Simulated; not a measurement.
# Bands of CaF₂ along high-symmetry lines

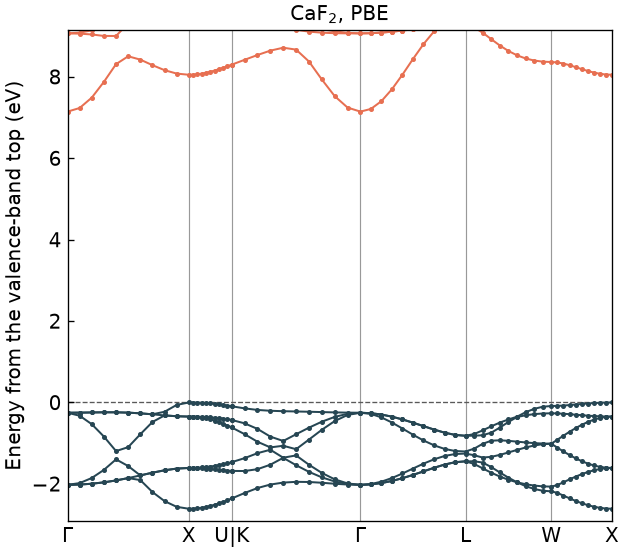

Fluorite (CaF₂) in the cubic space group Fm3̄m; a = 5.510 Å. The plot shows bands calculated with the PBE functional (a plane-wave cutoff of 420 eV and 8 × 8 × 8 k-points). Dots are the computed points. Zero is the top of the valence band.

Along this path the valence-band top lies at X and the conduction-band bottom at Γ. That makes an indirect gap of 7.14 eV. Vertical transitions start at 7.40 eV, at Γ. The top valence bands (6 of them) reach down to −2.6 eV. PBE as a rule gives too small a gap, so the measured one is probably larger.

| point | highest filled (eV) | lowest empty (eV) | difference (eV) |
| --- | --- | --- | --- |
| Γ | −0.25 | 7.14 | 7.40 |
| X | 0.00 | 8.05 | 8.05 |
| U | −0.09 | 8.30 | 8.39 |
| K | −0.09 | 8.30 | 8.39 |
| L | −0.82 | 9.27 | 10.08 |
| W | −0.09 | 8.36 | 8.45 |

Some of these levels lie outside the frame of the plot.

The run (SCF and bands, PBE, CaF2, 3 atoms, k-mesh 8×8×8, cutoff 420 eV) took 4 s on 1 × NVIDIA H100 80GB HBM3 (shared by up to 6 runs) with 3 threads of AMD EPYC 7R13 (Zen 3), shared host.
